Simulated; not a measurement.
**A series of single points on Si**

System: Si (Fmmm, 4 atoms in the cell).
Method: DFT PBEsol, scalar-relativistic, plane waves, PAW, PAW set soft_1, no spin polarisation.

The 6 runs differ only in the geometry, by a strain of the cell at fixed fractional positions. Against run 3, the strain is εxx = η, εxy = 0.07 η and εyy = η. The structure derives from a Materials Project entry.

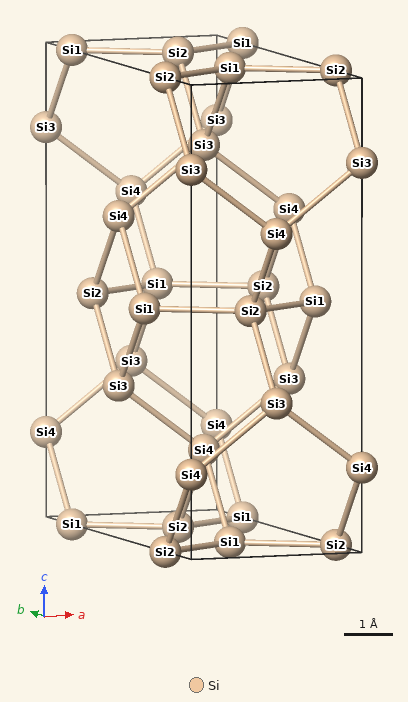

Figure 1. The structure of run 3 (ball-and-stick view of the cell 4 times as large as that of the calculation, set on its symmetry axes, seen slightly off an axis; atoms are numbered from 1 in the order of the input).

## Input of run 3
```yaml
crystal:
  lattice:
    - [-3.5547410259, 3.5547410259, 1.9186812134]
    - [3.5547410259, -3.5547410259, 1.9186812134]
    - [3.0896347235, 3.0896347235, -1.9186812134]
  atoms:
    - { symbol: Si, position: [0.1787304307, 0.1787304307, 0.3574608614] }
    - { symbol: Si, position: [0.8212695693, 0.8212695693, 0.6425391386] }
    - { symbol: Si, position: [0.1787304307, 0.8212695693, 0.0] }
    - { symbol: Si, position: [0.8212695693, 0.1787304307, 0.0] }
basis:
  ecutwfc: 420
kpoints:
  mp_grid: { grid: [10, 10, 10] }
hamiltonian:
  xc: pbesol
  pseudopotentials: { kind: paw, paw: { folder: soft_1 } }
scf:
  occupations: { method: gaussian, width: 0.03 }
output:
  forces: true
  stress: true
  eigenvalues: true
```

Command:
```bash
dft run input.yaml --threads 1 --pin off --max-ram 2048MiB --backend cpu --events-out ev --progress --plain --runs-dir out
```

Lattice vectors (Å) and fractional positions of run 3:
```
  -3.554741    3.554741    1.918681
   3.554741   -3.554741    1.918681
   3.089635    3.089635   -1.918681
Si  0.178730  0.178730  0.357461
Si  0.821270  0.821270  0.642539
Si  0.178730  0.821270 -0.000000
Si  0.821270  0.178730  0.000000
```

Run 5 differs from it as follows:
```diff
-    - [-3.5547410259, 3.5547410259, 1.9186812134]
-    - [3.5547410259, -3.5547410259, 1.9186812134]
-    - [3.0896347235, 3.0896347235, -1.9186812134]
+    - [-3.8869598134, 3.8869598134, 1.9186812134]
+    - [3.8869598134, -3.8869598134, 1.9186812134]
+    - [3.4218535109, 3.4218535109, -1.9186812134]
```

## Results, with one run withheld

| run | strain parameter η (%) | free energy per atom, from the lowest run given (meV) | pressure (GPa) |
| --- | --- | --- | --- |
| 1 | −10.0492 | 345.11 | 26.97 |
| 2 | −5.0246 | 69.68 | 10.13 |
| 3 | 0.0000 | 0.00 | −0.34 |
| 4 | 5.0246 | 67.52 | −6.60 |
| 5 | 10.0492 | ? | ? |
| 6 | 15.0739 | 442.50 | −11.61 |

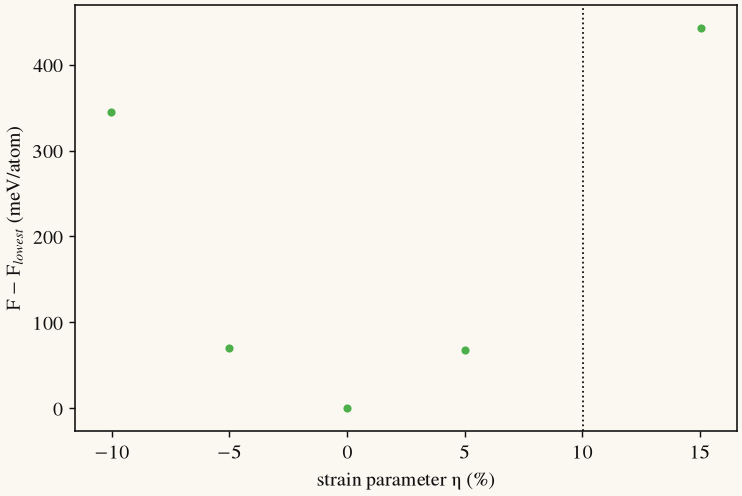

Figure 2. Free energy per atom of the runs given; the dotted line marks run 5.

What should run 5 give?

A cubic polynomial in the coordinate, fitted to the 5 runs given, misses them by at most 2.76 meV per atom. With x = η − 1.0049, it reads F = 1.542 + 7.0558 x + 2.6887 x² − 0.068459 x³ (meV per atom). At run 5 it gives 234.64 meV per atom, and the run itself gives 227.42. The fit has its minimum at η = −0.2473 %. So low a polynomial doesn't follow these energies more closely.

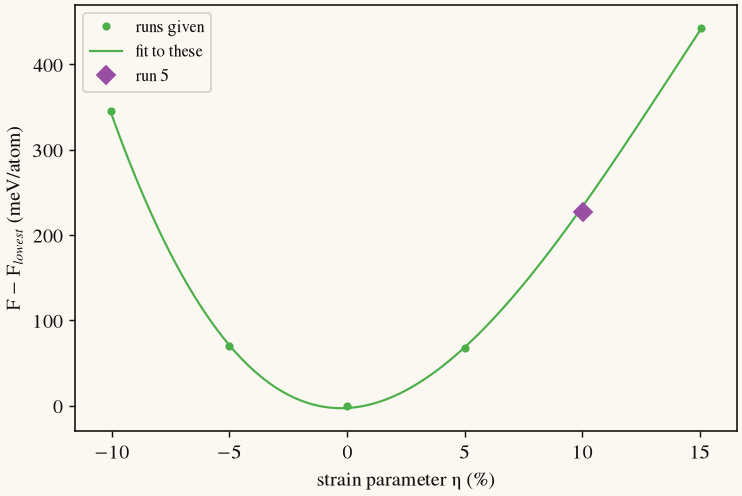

Figure 3. The fit and the withheld run.

## Output, shortened to warnings, some set-up lines, iterations and results (run 5)
```
Warning: [file] the record states the generating functional pbe (its physics header spells it `PBE`), which answers neither for hamiltonian.xc's functional nor for the pbesol family's — results may be inconsistent (PPs are generated against a specific XC)
Basis set: ecut = 420 eV, 2013 PW (Γ), exchange–correlation on 80×80×72 points (8 copies of the dense FFT grid, shifted against one another)
Symmetry: 8 space group operations
k-points: 171 of 1000
Initial density: superposition of atomic densities (chi_scale 0.1, normalization cell)
[...]
SCF iter   1: F=—  HF=-2484.754706 eV  |F-HF|=—  |Δ(HF+E_count)|=         —  Δρ=3.49e-2  dr2=1.18e0  ethr=3.10e-3  ⟨swp⟩=7.6  Hψ=16549  notcnv=0
SCF iter   2: F=—  HF=-2484.497982 eV  |F-HF|=—  |Δ(HF+E_count)|=   2.57e-1  Δρ=1.54e-2  dr2=2.11e-1  ethr=3.10e-3  ⟨swp⟩=2.8  Hψ=4792  notcnv=0  defer=1
SCF iter   3: F=—  HF=-2484.486600 eV  |F-HF|=—  |Δ(HF+E_count)|=   1.14e-2  Δρ=5.52e-3  dr2=1.36e-1  ethr=1.32e-3  ⟨swp⟩=3.1  Hψ=4017  notcnv=0  defer=1
SCF iter   4: F=—  HF=-2484.451977 eV  |F-HF|=—  |Δ(HF+E_count)|=   3.46e-2  Δρ=1.05e-3  dr2=1.30e-3  ethr=8.53e-4  ⟨swp⟩=2.8  Hψ=4271  notcnv=0  defer=1
SCF iter   5: F=—  HF=-2484.451982 eV  |F-HF|=—  |Δ(HF+E_count)|=   4.59e-6  Δρ=1.25e-4  dr2=2.02e-5  ethr=8.09e-6  ⟨swp⟩=2.4  Hψ=3524  notcnv=0  defer=1
SCF iter   6: F=—  HF=-2484.452009 eV  |F-HF|=—  |Δ(HF+E_count)|=   2.70e-5  Δρ=2.82e-5  dr2=8.77e-7  ethr=1.26e-7  ⟨swp⟩=2.2  Hψ=3285  notcnv=0  defer=1
SCF iter   7: F=—  HF=-2484.452009 eV  |F-HF|=—  |Δ(HF+E_count)|=   3.30e-7  Δρ=9.39e-6  dr2=1.64e-7  ethr=6.25e-10  ⟨swp⟩=7.4  Hψ=11967  notcnv=0
SCF iter   8: F=-2484.452009 eV  HF=-2484.452009 eV  |F-HF|=1.77e-9  |Δ(HF+E_count)|=   7.09e-9  Δρ=2.14e-6  dr2=7.38e-9  ethr=6.25e-10  ⟨swp⟩=5.0  Hψ=7347  notcnv=0
SCF 1 converged in 8 iterations: F = -2484.452009 eV  dr2 = 7.38e-9
SCF converged after 8 iterations
Free energy (F): -2484.452009 eV
Harris-Foulkes:  -2484.452009 eV  (|F-HF|=1.77e-9)
Internal energy: -2484.451954 eV  (E = F + TS)
E sigma→0 (E₀):  -2484.451981 eV
Entropy (-TS):   -0.000055 eV (-0.014 meV/atom)
Fermi energy:    4.178754 eV
--- Per-component energies (eV) ---
  E_band       = -10.783011
  E_kinetic    = 150.890536
  E_local      = -150.285118  (includes V_loc(G=0)·N_el)
  E_nonlocal   = 88.392326
  E_hartree    = 44.592227
  E_xc         = -217.969662
  E_vxc        = -183.799932  (∫ρ·V_xc dr)
  E_paw        = -1989.599522  (= ΣΔE_a)
  E_vpaw       = -5.164904  (= ΣTr[D̂ρ^β])
  E_aug_tail   = 0.000154  (compensation charges beyond the density's cutoff)
  E_ewald      = -410.599138
  E_core_change = 0.126243  (= ΣΔE_core)
  E_smearing   = -0.000055  (= −TS)
  E_closure    = -0.000000  (closes the sum)
  Σ components = -2484.452009   (vs F -2484.452009, Δ=0.00e0)
--- Forces (eV/Å), atoms counted from 1 ---
  atom   1  Si    -0.58539927    -0.58539927     0.00000000
  atom   2  Si     0.58539927     0.58539927     0.00000000
  atom   3  Si     0.14285016    -0.14285016     0.00000000
  atom   4  Si    -0.14285016     0.14285016     0.00000000
  max |Σ_I F_I| component: 8.33e-17 eV/Å
--- Stress (GPa, compression-positive) ---
      -13.591500       5.078480       0.000000
        5.078480     -13.591500       0.000000
        0.000000       0.000000      -2.978558
  P = ⅓ Tr σ = -10.0539 GPa (-100.539 kbar)
```

The program warns: the PAW datasets were made with another functional.

Time and hardware: 6 timed runs behind this (PBEsol single point; inputs of 4 atoms) took 8.3 to 15 s of wall time each (median 11 s), on one thread of Intel Xeon Platinum 8375C (Ice Lake). The hosts were shared, so the times are rough. The program was a development build.
